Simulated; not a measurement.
**CaO (Fm-3m): Cs_Ca, q = +1**

How does the lattice of CaO (Fm-3m) respond to Cs_Ca at charge +1, and which states lie at the filling edge? The model is a cell of 54 host atoms with 1 Ca taken out and 1 Cs put in.

Method: plane-wave PAW DFT, r2SCAN; relaxation and single points of a defect supercell at fixed charge in a uniform background.

### Step 1. The starting structure

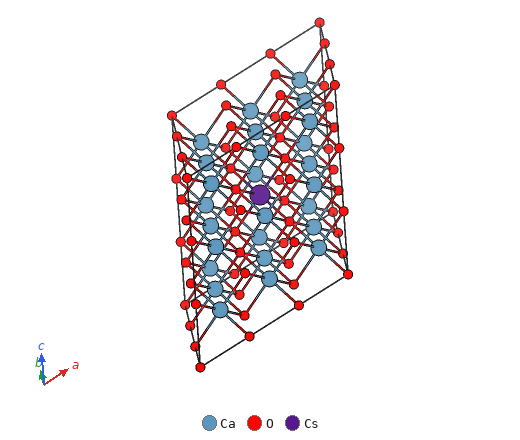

The starting structure, seen slightly off an axis (calcium blue, oxygen red, caesium purple). Bonds to atoms that aren't drawn are left out. Some periodic images of atoms are drawn too.

The cell holds 54 atoms: 26 Ca, 27 O and 1 Cs. Its edges and angles: a = 10.173 Å, b = 10.173 Å, c = 10.173 Å, α = 60.0°, β = 60.0°, γ = 60.0°. It derives from CaO (space group Fm-3m). Nearest the centre at fractional (0.667, 0.667, 0.333): Cs51 at 0.00 Å, O28 at 2.40 Å, O44 at 2.40 Å, O32 at 2.40 Å, O34 at 2.40 Å, O46 at 2.40 Å, O50 at 2.40 Å, Ca21 at 3.39 Å. The cell carries charge +1.

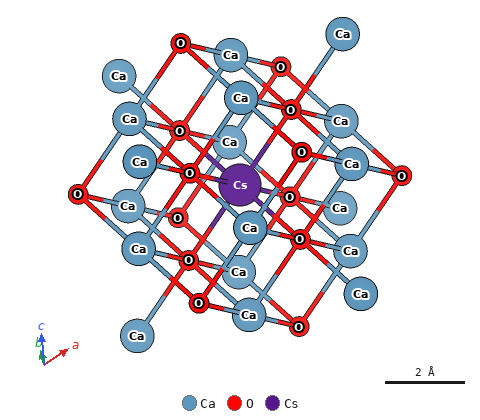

The atoms within 5 Å of the centre.

Screening for the image-charge correction: ε∞ = 3.85, ε0 = 16.67, computed on the host (DFPT, PBEsol, on the r2SCAN cell), and a cell off the functional's own equilibrium shifts the ionic part.

The cell's shortest repeat is 10.2 Å.

### Step 2. Relaxing the atoms, r2SCAN

Each atom starts 0.05 Å or so off its site in a random direction: a symmetric start keeps its symmetry, and would miss off-centre moves and Jahn–Teller distortions. Forces are taken at one point at (¼, ¼, ¼). The cell holds 1 electron fewer than the neutral one, with a uniform background that keeps it neutral on the whole.

A first try with fixed occupations did not converge (100 cycles in all, 89 s). This run has a Fermi–Dirac width of 0.01 eV.

File qp1.relax_smeared/input.yaml:

```yaml
crystal:
  lattice:
    - [0.0, 7.19307716, 7.19307716]
    - [7.19307716, 0.0, 7.19307716]
    - [7.19307716, 7.19307716, 0.0]
  atoms:
    - { symbol: Ca, position: [0.0, 0.0, 0.0] }
    - { symbol: O, position: [0.16666667, 0.16666667, 0.16666667] }
    - { symbol: Ca, position: [0.0, 0.0, 0.33333333] }
    - { symbol: O, position: [0.16666667, 0.16666667, 0.5] }
    - { symbol: Ca, position: [0.0, 0.0, 0.66666667] }
    - { symbol: O, position: [0.16666667, 0.16666667, 0.83333333] }
    - { symbol: Ca, position: [0.0, 0.33333333, 0.0] }
    - { symbol: O, position: [0.16666667, 0.5, 0.16666667] }
    - { symbol: Ca, position: [0.0, 0.33333333, 0.33333333] }
    - { symbol: O, position: [0.16666667, 0.5, 0.5] }
    - { symbol: Ca, position: [0.0, 0.33333333, 0.66666667] }
    - { symbol: O, position: [0.16666667, 0.5, 0.83333333] }
    - { symbol: Ca, position: [0.0, 0.66666667, 0.0] }
    - { symbol: O, position: [0.16666667, 0.83333333, 0.16666667] }
    - { symbol: Ca, position: [0.0, 0.66666667, 0.33333333] }
    - { symbol: O, position: [0.16666667, 0.83333333, 0.5] }
    - { symbol: Ca, position: [0.0, 0.66666667, 0.66666667] }
    - { symbol: O, position: [0.16666667, 0.83333333, 0.83333333] }
    - { symbol: Ca, position: [0.33333333, 0.0, 0.0] }
    - { symbol: O, position: [0.5, 0.16666667, 0.16666667] }
    - { symbol: Ca, position: [0.33333333, 0.0, 0.33333333] }
    - { symbol: O, position: [0.5, 0.16666667, 0.5] }
    - { symbol: Ca, position: [0.33333333, 0.0, 0.66666667] }
    - { symbol: O, position: [0.5, 0.16666667, 0.83333333] }
    - { symbol: Ca, position: [0.33333333, 0.33333333, 0.0] }
    - { symbol: O, position: [0.5, 0.5, 0.16666667] }
    - { symbol: Ca, position: [0.33333333, 0.33333333, 0.33333333] }
    - { symbol: O, position: [0.5, 0.5, 0.5] }
    - { symbol: Ca, position: [0.33333333, 0.33333333, 0.66666667] }
    - { symbol: O, position: [0.5, 0.5, 0.83333333] }
    - { symbol: Ca, position: [0.33333333, 0.66666667, 0.0] }
    - { symbol: O, position: [0.5, 0.83333333, 0.16666667] }
    - { symbol: Ca, position: [0.33333333, 0.66666667, 0.33333333] }
    - { symbol: O, position: [0.5, 0.83333333, 0.5] }
    - { symbol: Ca, position: [0.33333333, 0.66666667, 0.66666667] }
    - { symbol: O, position: [0.5, 0.83333333, 0.83333333] }
    - { symbol: Ca, position: [0.66666667, 0.0, 0.0] }
    - { symbol: O, position: [0.83333333, 0.16666667, 0.16666667] }
    - { symbol: Ca, position: [0.66666667, 0.0, 0.33333333] }
    - { symbol: O, position: [0.83333333, 0.16666667, 0.5] }
    - { symbol: Ca, position: [0.66666667, 0.0, 0.66666667] }
    - { symbol: O, position: [0.83333333, 0.16666667, 0.83333333] }
    - { symbol: Ca, position: [0.66666667, 0.33333333, 0.0] }
    - { symbol: O, position: [0.83333333, 0.5, 0.16666667] }
    - { symbol: Ca, position: [0.66666667, 0.33333333, 0.33333333] }
    - { symbol: O, position: [0.83333333, 0.5, 0.5] }
    - { symbol: Ca, position: [0.66666667, 0.33333333, 0.66666667] }
    - { symbol: O, position: [0.83333333, 0.5, 0.83333333] }
    - { symbol: Ca, position: [0.66666667, 0.66666667, 0.0] }
    - { symbol: O, position: [0.83333333, 0.83333333, 0.16666667] }
    - { symbol: Cs, position: [0.66666667, 0.66666667, 0.33333333] }
    - { symbol: O, position: [0.83333333, 0.83333333, 0.5] }
    - { symbol: Ca, position: [0.66666667, 0.66666667, 0.66666667] }
    - { symbol: O, position: [0.83333333, 0.83333333, 0.83333333] }
  host:
    repeats: [3, 3, 3]
    atoms:
      - { symbol: Ca, position: [0.0, 0.0, 0.0] }
      - { symbol: O, position: [0.5, 0.5, 0.5] }
total_charge: 1
basis:
  ecutwfc: 500
  xc_grid: 2
hamiltonian:
  xc: r2scan
  pseudopotentials: { kind: paw, paw: { folder: soft_1 } }
kpoints:
  mp_grid: { grid: [1, 1, 1], shift: [0.25, 0.25, 0.25] }
scf:
  occupations: { method: fermi_dirac, width: 0.01 }
  max_iter: 100
output:
  forces: true
  charged_corrections:
    epsilon: 3.85
    static_epsilon: 16.67
    defect_position: [0.666667, 0.666667, 0.333333]
relax:
  f_tol: 0.02
  max_steps: 80
  random_displacement: { amplitude: 0.05, seed: 9325 }
checkpoint:
  write: "../qp1.relax_smeared.run"
  compress: false
  write_wavefunctions: true
  write_every: 100000
```

Started as:

```console
$ dft run input.yaml --threads 4 --pin off --max-ram 15073MiB --backend cpu --events-out ev --progress --plain --runs-dir out
```

Numbers of over 12 decimals in the logs are rounded to 6 here.

The program printed:

```text
[... repeated set-up lines and file paths are left out, and long positions are rounded to six places ...]
Engine: dft, aarch64-unknown-linux-gnu
Pseudopotentials: kind: paw
Pseudopotential: Ca, paw, valence charge 10, recommended cutoff 500 eV (meta_gga), soft_1/Ca.paw
Pseudopotential: O, paw, valence charge 6, recommended cutoff 500 eV (meta_gga), soft_1/O.paw
Pseudopotential: Cs, paw, valence charge 9, recommended cutoff 500 eV (meta_gga), soft_1/Cs.paw
Functional definition: r2SCAN
  parameter k0 = 0.174
  parameter k1 = 0.065
  parameter a1 = 4.9479
  exchange = r2scan_x(k0 = k0, k1 = k1, a1 = a1)
  correlation = r2scan_c
Crystal: 54 atoms, lattice volume = 744.345 Å³
Basis set: ecut = 500 eV, 18883 PW (Γ), exchange–correlation on 150×150×150 points (8 copies of the dense FFT grid, shifted against one another)
Bands: 269, of which v1, the nominal top of the filled ones, is band 215 counted from 1 (214 counted from 0)
Symmetry: 1 space group operations
k-points: 1
Non-local potential: Ca, projectors of the file, l = 0: 3, l = 1: 2, l = 2: 2
Non-local potential: O, projectors of the file, l = 0: 2, l = 1: 2, l = 2: 1
Non-local potential: Cs, projectors of the file, l = 0: 3, l = 1: 2, l = 2: 2, l = 3: 2
PAW form: soft (Blöchl's): semilocal exchange-correlation on the pseudo side does not see the compensation charge
PAW frozen core: Ca, regenerated for the run's functional (the file was generated under x = pbe(κ = 0.804, μ = 0.219515), c = pbe(β = 0.066725))
PAW frozen core: O, regenerated for the run's functional (the file was generated under x = pbe(κ = 0.804, μ = 0.219515), c = pbe(β = 0.066725))
PAW frozen core: Cs, regenerated for the run's functional (the file was generated under x = pbe(κ = 0.804, μ = 0.219515), c = pbe(β = 0.066725))
PAW one-centre angular grid: Ca, 302 points (default); XC on 160 Gauss nodes
PAW one-centre angular grid: O, 302 points (default); XC on 160 Gauss nodes
PAW one-centre angular grid: Cs, 302 points (default); XC on 160 Gauss nodes
Initial density: superposition of atomic densities (chi_scale 0.1, normalization cell, long waves kept (reshape's long-wave potential 0.02 eV rms))
Initial wavefunctions: pseudopotential atomic-orbital guess
Functional: x = r2scan, c = r2scan; τ floored in thin density (d = 2e-4 eV/Å³)
SCF iter   1: F=—  HF=-68507.010872 eV  |F-HF|=—  |Δ(HF+E_count)|=         —  Δρ=8.64e-2  dr2=5.00e1  dr2_τ=1.28e0  ethr=3.10e-3  ⟨swp⟩=6.0  Hψ=1057  notcnv=0  defer=43
preconditioner: auto → Resta (q_TF=auto, 2.490 Å⁻¹)  ε∞=3.2  [insulator: Δε(μ)=0.121 eV  Ē_g=17.707 eV  σ=0.010 eV  W_gap=1.00  n_scr=180 (ndim 8)  ℏωp=26.5 eV  f_vac=0.000  D(μ)=0.95/eV (n_scr^D=0)  ε∞_Penn≈3.2]
SCF iter   2: F=—  HF=-68503.659888 eV  |F-HF|=—  |Δ(HF+E_count)|=    3.35e0  Δρ=5.05e-2  dr2=2.15e1  dr2_τ=2.18e0  ethr=3.10e-3  ⟨swp⟩=2.0  Hψ=532  notcnv=0  defer=47
SCF iter   3: F=—  HF=-68503.219070 eV  |F-HF|=—  |Δ(HF+E_count)|=   4.41e-1  Δρ=3.98e-2  dr2=1.32e1  dr2_τ=9.04e-1  ethr=3.10e-3  ⟨swp⟩=2.0  Hψ=427  notcnv=0  defer=47
SCF iter   4: F=—  HF=-68504.136583 eV  |F-HF|=—  |Δ(HF+E_count)|=   9.18e-1  Δρ=4.10e-2  dr2=1.39e1  dr2_τ=1.04e0  ethr=3.08e-3  ⟨swp⟩=2.0  Hψ=339  notcnv=0  defer=47
SCF iter   5: F=—  HF=-68503.035403 eV  |F-HF|=—  |Δ(HF+E_count)|=    1.10e0  Δρ=3.12e-2  dr2=8.53e0  dr2_τ=5.41e-1  ethr=3.08e-3  ⟨swp⟩=2.0  Hψ=427  notcnv=0  defer=47
SCF iter   6: F=—  HF=-68503.221018 eV  |F-HF|=—  |Δ(HF+E_count)|=   1.86e-1  Δρ=2.85e-2  dr2=7.34e0  dr2_τ=3.21e-1  ethr=1.98e-3  ⟨swp⟩=2.0  Hψ=308  notcnv=0  defer=47
SCF iter   7: F=—  HF=-68503.042255 eV  |F-HF|=—  |Δ(HF+E_count)|=   1.79e-1  Δρ=2.51e-2  dr2=5.76e0  dr2_τ=2.83e-1  ethr=1.71e-3  ⟨swp⟩=2.0  Hψ=223  notcnv=0  defer=47
SCF iter   8: F=—  HF=-68502.848218 eV  |F-HF|=—  |Δ(HF+E_count)|=   1.94e-1  Δρ=2.24e-2  dr2=4.64e0  dr2_τ=6.96e-2  ethr=1.34e-3  ⟨swp⟩=1.0  Hψ=310  notcnv=0  defer=47
SCF iter   9: F=—  HF=-68502.818177 eV  |F-HF|=—  |Δ(HF+E_count)|=   3.00e-2  Δρ=2.49e-2  dr2=5.72e0  dr2_τ=2.53e-1  ethr=1.08e-3  ⟨swp⟩=2.0  Hψ=224  notcnv=0  defer=47
SCF iter  10: F=—  HF=-68502.733713 eV  |F-HF|=—  |Δ(HF+E_count)|=   8.45e-2  Δρ=2.27e-2  dr2=4.77e0  dr2_τ=6.97e-2  ethr=1.08e-3  ⟨swp⟩=1.0  Hψ=222  notcnv=0  defer=47
SCF iter  11: F=—  HF=-68502.850259 eV  |F-HF|=—  |Δ(HF+E_count)|=   1.17e-1  Δρ=2.25e-2  dr2=4.67e0  dr2_τ=2.15e-1  ethr=1.08e-3  ⟨swp⟩=1.0  Hψ=310  notcnv=0  defer=47
SCF iter  12: F=—  HF=-68502.784325 eV  |F-HF|=—  |Δ(HF+E_count)|=   6.59e-2  Δρ=2.04e-2  dr2=3.84e0  dr2_τ=5.49e-2  ethr=1.08e-3  ⟨swp⟩=1.0  Hψ=222  notcnv=0  defer=47
SCF iter  13: F=—  HF=-68502.667284 eV  |F-HF|=—  |Δ(HF+E_count)|=   1.17e-1  Δρ=1.17e-2  dr2=1.24e0  dr2_τ=6.56e-2  ethr=8.93e-4  ⟨swp⟩=1.0  Hψ=222  notcnv=0  defer=47
SCF iter  14: F=—  HF=-68502.653698 eV  |F-HF|=—  |Δ(HF+E_count)|=   1.36e-2  Δρ=2.96e-3  dr2=7.94e-2  dr2_τ=1.05e-2  ethr=2.89e-4  ⟨swp⟩=1.0  Hψ=222  notcnv=0  defer=47
SCF iter  15: F=—  HF=-68502.655117 eV  |F-HF|=—  |Δ(HF+E_count)|=   1.42e-3  Δρ=2.35e-3  dr2=3.96e-2  dr2_τ=2.66e-3  ethr=1.85e-5  ⟨swp⟩=2.0  Hψ=418  notcnv=0  defer=47
SCF iter  16: F=—  HF=-68502.653685 eV  |F-HF|=—  |Δ(HF+E_count)|=   1.43e-3  Δρ=1.13e-3  dr2=8.05e-3  dr2_τ=3.28e-4  ethr=9.22e-6  ⟨swp⟩=1.0  Hψ=310  notcnv=0  defer=47
SCF iter  17: F=—  HF=-68502.654641 eV  |F-HF|=—  |Δ(HF+E_count)|=   9.56e-4  Δρ=8.85e-4  dr2=6.72e-3  dr2_τ=2.39e-4  ethr=1.87e-6  ⟨swp⟩=1.0  Hψ=222  notcnv=0  defer=47
SCF iter  18: F=—  HF=-68502.654509 eV  |F-HF|=—  |Δ(HF+E_count)|=   1.31e-4  Δρ=1.19e-4  dr2=1.17e-4  dr2_τ=7.24e-6  ethr=1.56e-6  ⟨swp⟩=1.0  Hψ=222  notcnv=0  defer=47
SCF iter  19: F=—  HF=-68502.654518 eV  |F-HF|=—  |Δ(HF+E_count)|=   8.96e-6  Δρ=3.20e-4  dr2=9.33e-4  dr2_τ=3.27e-5  ethr=2.71e-8  ⟨swp⟩=2.0  Hψ=412  notcnv=0  defer=47
SCF iter  20: F=—  HF=-68502.655045 eV  |F-HF|=—  |Δ(HF+E_count)|=   5.27e-4  Δρ=2.78e-3  dr2=7.06e-2  dr2_τ=2.62e-3  ethr=2.71e-8  ⟨swp⟩=2.0  Hψ=412  notcnv=0  defer=47  recentre
SCF iter  21: F=—  HF=-68502.654514 eV  |F-HF|=—  |Δ(HF+E_count)|=   5.31e-4  Δρ=1.74e-4  dr2=2.76e-4  dr2_τ=9.26e-6  ethr=2.71e-8  ⟨swp⟩=2.0  Hψ=412  notcnv=0  defer=47
SCF iter  22: F=-68502.654510 eV  HF=-68502.654512 eV  |F-HF|=1.48e-6  |Δ(HF+E_count)|=   2.14e-6  Δρ=1.71e-5  dr2=2.26e-6  dr2_τ=1.60e-7  ethr=2.33e-9  ⟨swp⟩=2.0  Hψ=684  notcnv=0
SCF 1 converged in 22 iterations: F = -68502.654510 eV  dr2 = 2.26e-6
  greatest PAW one-centre occupation: 0.995 electrons in one spin orbital (limit 2), on the Ca atom at site 8 (counted from 0), in its partial waves of l = 0
[...]
SCF iter   1: F=—  HF=-68504.424012 eV  |F-HF|=—  |Δ(HF+E_count)|=         —  Δρ=4.86e-3  dr2=2.32e-1  dr2_τ=2.85e-2  ethr=2.01e-5  ⟨swp⟩=5.0  Hψ=648  notcnv=0  defer=47
SCF iter   2: F=—  HF=-68504.675861 eV  |F-HF|=—  |Δ(HF+E_count)|=   2.52e-1  Δρ=2.71e-2  dr2=6.95e0  dr2_τ=3.14e-1  ethr=2.01e-5  ⟨swp⟩=2.0  Hψ=427  notcnv=0  defer=47  recentre
SCF iter   3: F=—  HF=-68504.429004 eV  |F-HF|=—  |Δ(HF+E_count)|=   2.47e-1  Δρ=8.03e-3  dr2=6.38e-1  dr2_τ=2.66e-2  ethr=2.01e-5  ⟨swp⟩=2.0  Hψ=339  notcnv=0  defer=47
SCF iter   4: F=—  HF=-68504.425878 eV  |F-HF|=—  |Δ(HF+E_count)|=   3.13e-3  Δρ=6.54e-3  dr2=4.14e-1  dr2_τ=1.46e-2  ethr=2.01e-5  ⟨swp⟩=1.0  Hψ=222  notcnv=0  defer=47
SCF iter   5: F=—  HF=-68504.423544 eV  |F-HF|=—  |Δ(HF+E_count)|=   2.33e-3  Δρ=3.51e-3  dr2=1.22e-1  dr2_τ=4.54e-3  ethr=2.01e-5  ⟨swp⟩=1.0  Hψ=222  notcnv=0  defer=47
SCF iter   6: F=—  HF=-68504.422275 eV  |F-HF|=—  |Δ(HF+E_count)|=   1.27e-3  Δρ=5.21e-4  dr2=2.60e-3  dr2_τ=1.34e-4  ethr=2.01e-5  ⟨swp⟩=1.0  Hψ=222  notcnv=0  defer=47
SCF iter   7: F=—  HF=-68504.422316 eV  |F-HF|=—  |Δ(HF+E_count)|=   4.13e-5  Δρ=7.64e-4  dr2=5.53e-3  dr2_τ=2.36e-4  ethr=6.04e-7  ⟨swp⟩=1.0  Hψ=222  notcnv=0  defer=47
SCF iter   8: F=—  HF=-68504.422389 eV  |F-HF|=—  |Δ(HF+E_count)|=   7.26e-5  Δρ=1.12e-3  dr2=1.23e-2  dr2_τ=5.29e-4  ethr=6.04e-7  ⟨swp⟩=1.0  Hψ=222  notcnv=0  defer=47
SCF iter   9: F=—  HF=-68504.422291 eV  |F-HF|=—  |Δ(HF+E_count)|=   9.82e-5  Δρ=8.77e-5  dr2=6.84e-5  dr2_τ=3.86e-5  ethr=6.04e-7  ⟨swp⟩=1.0  Hψ=222  notcnv=0  defer=47
SCF iter  10: F=—  HF=-68504.423747 eV  |F-HF|=—  |Δ(HF+E_count)|=   1.46e-3  Δρ=2.02e-5  dr2=2.93e-6  dr2_τ=4.31e-7  ethr=1.59e-8  ⟨swp⟩=2.0  Hψ=223  notcnv=0  defer=47
SCF iter  11: F=—  HF=-68504.423747 eV  |F-HF|=—  |Δ(HF+E_count)|=   2.35e-7  Δρ=1.66e-5  dr2=2.45e-6  dr2_τ=9.05e-8  ethr=6.81e-10  ⟨swp⟩=2.0  Hψ=412  notcnv=0  defer=47
SCF iter  12: F=—  HF=-68504.423747 eV  |F-HF|=—  |Δ(HF+E_count)|=   1.28e-7  Δρ=8.61e-6  dr2=5.76e-7  dr2_τ=3.88e-8  ethr=5.70e-10  ⟨swp⟩=1.0  Hψ=222  notcnv=0  defer=47
SCF iter  13: F=—  HF=-68504.423747 eV  |F-HF|=—  |Δ(HF+E_count)|=   1.21e-7  Δρ=3.71e-5  dr2=1.36e-5  dr2_τ=5.14e-7  ethr=1.34e-10  ⟨swp⟩=2.0  Hψ=331  notcnv=0  defer=47  recentre
SCF iter  14: F=—  HF=-68504.423747 eV  |F-HF|=—  |Δ(HF+E_count)|=   1.19e-7  Δρ=4.44e-6  dr2=1.82e-7  dr2_τ=6.32e-9  ethr=1.34e-10  ⟨swp⟩=2.0  Hψ=279  notcnv=0  defer=47
SCF iter  15: F=-68504.423747 eV  HF=-68504.423747 eV  |F-HF|=7.10e-9  |Δ(HF+E_count)|=   1.38e-9  Δρ=1.25e-6  dr2=1.07e-8  dr2_τ=4.60e-10  ethr=2.33e-11  ⟨swp⟩=3.0  Hψ=571  notcnv=0
SCF 6 converged in 15 iterations: F = -68504.423747 eV  dr2 = 1.07e-8
relax step   6: F+E_penalty+E_count = -68504.42374697 eV  Δ(F+E_penalty+E_count) = -9.150e-4 eV  max|allowed force component| = 7.463e-3 eV/Å  Δτ_max = 0.0104 Å  (15 SCF iters, accepted)
NSCF: frozen V_eff on 1 k-points
the band table was solved once a step of the walk had ended and its energy, with any forces and stress, was formed, with the checks that follow a solve (1146 applications of the Hamiltonian). They found nothing against the state; [...]
iter 1 solved again at ethr=2.34e-12 eV; its pass at ethr=3.10e-3 eV (dr2=1.01e-8 eV) is discarded
SCF iter   1: F=—  HF=-68504.423747 eV  |F-HF|=—  |Δ(HF+E_count)|=         —  Δρ=1.25e-6  dr2=1.07e-8  dr2_τ=4.60e-10  ethr=2.34e-12  ⟨swp⟩=3.0  Hψ=965  notcnv=0
SCF iter   2: F=—  HF=-68504.423747 eV  |F-HF|=—  |Δ(HF+E_count)|=   1.57e-8  Δρ=1.36e-5  dr2=1.80e-6  dr2_τ=6.80e-8  ethr=2.34e-12  ⟨swp⟩=3.0  Hψ=542  notcnv=0  recentre
SCF iter   3: F=-68504.423747 eV  HF=-68504.423747 eV  |F-HF|=6.90e-8  |Δ(HF+E_count)|=   1.51e-8  Δρ=2.90e-6  dr2=7.98e-8  dr2_τ=3.28e-9  ethr=2.34e-12  ⟨swp⟩=1.0  Hψ=606  notcnv=0
SCF 7 converged in 3 iterations: F = -68504.423747 eV  dr2 = 7.98e-8
NSCF: frozen V_eff on 1 k-points
the band table was solved once a step of the walk had ended and its energy, with any forces and stress, was formed, with the checks that follow a solve (892 applications of the Hamiltonian). They found nothing against the state; [...]
SCF converged after 3 iterations
Free energy (F): -68504.423747 eV
Harris-Foulkes:  -68504.423747 eV  (|F-HF|=6.90e-8)
Internal energy: -68504.395368 eV  (E = F + TS)
E sigma→0 (E₀):  -68504.409558 eV
Entropy (-TS):   -0.028379 eV (-0.526 meV/atom)
Fermi energy:    7.578537 eV
--- Per-component energies (eV) ---
  E_band       = -2861.108459
  E_kinetic    = 11410.367935
  E_local      = -23575.720585  (includes V_loc(G=0)·N_el)
  E_nonlocal   = 3748.760404
  E_hartree    = 7885.078370
  E_xc         = -5439.825324
  E_vxc        = -7657.732758  (∫ρ·V_xc dr)
  E_paw        = -32180.164022  (= ΣΔE_a)
  E_vpaw       = -3025.028034  (= ΣTr[D̂ρ^β])
  E_aug_tail   = 0.007162  (compensation charges beyond the density's cutoff)
  E_vtau       = 468.080810  (kinetic-family band-sum trace: ∫τ·v_τ [+ j·A + Jᵃ·Aᵃ] dr)
  E_ewald      = -30346.349473
  E_core_change = -6.549834  (= ΣΔE_core)
  E_smearing   = -0.028379  (= −TS)
  E_closure    = 0.000000  (closes the sum)
  E_deformation_potential = 19.574145  (in the stress; not in F)
  Σ components = -68504.423747   (vs F -68504.423747, Δ=0.00e0)
--- Forces (eV/Å), atoms counted from 1 ---
  atom   1  Ca     0.00030650    -0.00022556    -0.00245000
  atom   2  O     -0.00114606     0.00116810     0.00130322
  [... 25 atoms left out ...]
  atom  28  O      0.00498668     0.00723455     0.00225915
  [... 3 atoms left out ...]
  atom  32  O      0.00469732     0.00404858     0.00452858
  atom  33  Ca    -0.00097805     0.00248312    -0.00118194
  atom  34  O     -0.00214540    -0.00681987    -0.00676338
  atom  35  Ca     0.00118210    -0.00024204    -0.00288238
  [... 8 atoms left out ...]
  atom  44  O     -0.00106348     0.00484986     0.00718082
  atom  45  Ca     0.00259827     0.00014480     0.00028047
  atom  46  O     -0.00670582    -0.00271498    -0.00663254
  [... 3 atoms left out ...]
  atom  50  O     -0.00833155    -0.00557868    -0.00264806
  atom  51  Cs     0.00007563     0.00013400     0.00056926
  [... 3 atoms left out ...]
  max |Σ_I F_I| component: 4.69e-2 eV/Å
--- Charged-cell corrections in eV (Makov–Payne, q = +1.000 e, ε = 16.670) ---
  F (periodic)     = -68504.423747  (uncorrected; the corrections below are reported, never added to it)
  E_corr1          = +0.137647  (monopole, q²α_M/2εL)
  F Makov-Payne    = -68504.286100  (F + E_corr1; no measured alignment; for a localised charge, not one spread in a band: unchecked)
  no potential alignment in this run, which stands beside a crystal: run the host's input off dft write-host-input, and read the two finished runs by dft place-levels (neither reads a slab, a wire or a sheet, whose cell leaves a vacuum)
--- Band table (eV) ---
  k-point 0: bands = ["-31.4043", "-31.3728", "-31.3722", "-31.3714", [... 261 left out ...] "16.0970", "16.1105", "16.1109", "16.1562"]
--- Relaxed structure (6 steps of the walk, 5 accepted, 0 SCFs on fresh bases) ---
  F+E_penalty+E_count = -68504.42374697 eV   max|allowed force component| = 7.463e-3 eV/Å
  atoms:
    - { symbol: Ca, position: [0.003527, 0.002320, -0.003438] }
    - { symbol: O, position: [0.167259, 0.166269, 0.165584] }
    [... 25 atoms left out ...]
    - { symbol: O, position: [0.486424, 0.485368, 0.515756] }
    [... 3 atoms left out ...]
    - { symbol: O, position: [0.486409, 0.849988, 0.151222] }
    - { symbol: Ca, position: [0.330338, 0.666861, 0.332618] }
    - { symbol: O, position: [0.484012, 0.847511, 0.513256] }
    - { symbol: Ca, position: [0.329743, 0.666432, 0.670006] }
    [... 8 atoms left out ...]
    - { symbol: O, position: [0.850913, 0.485344, 0.151349] }
    - { symbol: Ca, position: [0.667901, 0.329216, 0.332679] }
    - { symbol: O, position: [0.848579, 0.482902, 0.513280] }
    [... 3 atoms left out ...]
    - { symbol: O, position: [0.848462, 0.847455, 0.148875] }
    - { symbol: Cs, position: [0.667408, 0.666407, 0.332325] }
    [... 3 atoms left out ...]
```

Wall time 2.6 min (4 threads of Arm Neoverse V2, shared host); peak memory 1.9 GiB.

[end of part 1 of 2]

[Logs are printed without paths, hosts, clocks, repeated set-up lines and the standing remarks that a program may print on its own settings, such as how far it seeks lower states.]

[Hosts, paths, dates, database ids (printed as entryN), source tags and the programs' standing remarks are cut or masked in the printed files.]

[A defect's name tells the site on which it was built; relaxed atoms can leave that site.]

[For some hosts the program warned that the k-mesh of the response run may be too coarse for force constants and the static dielectric constant; such warnings are not shown here.]
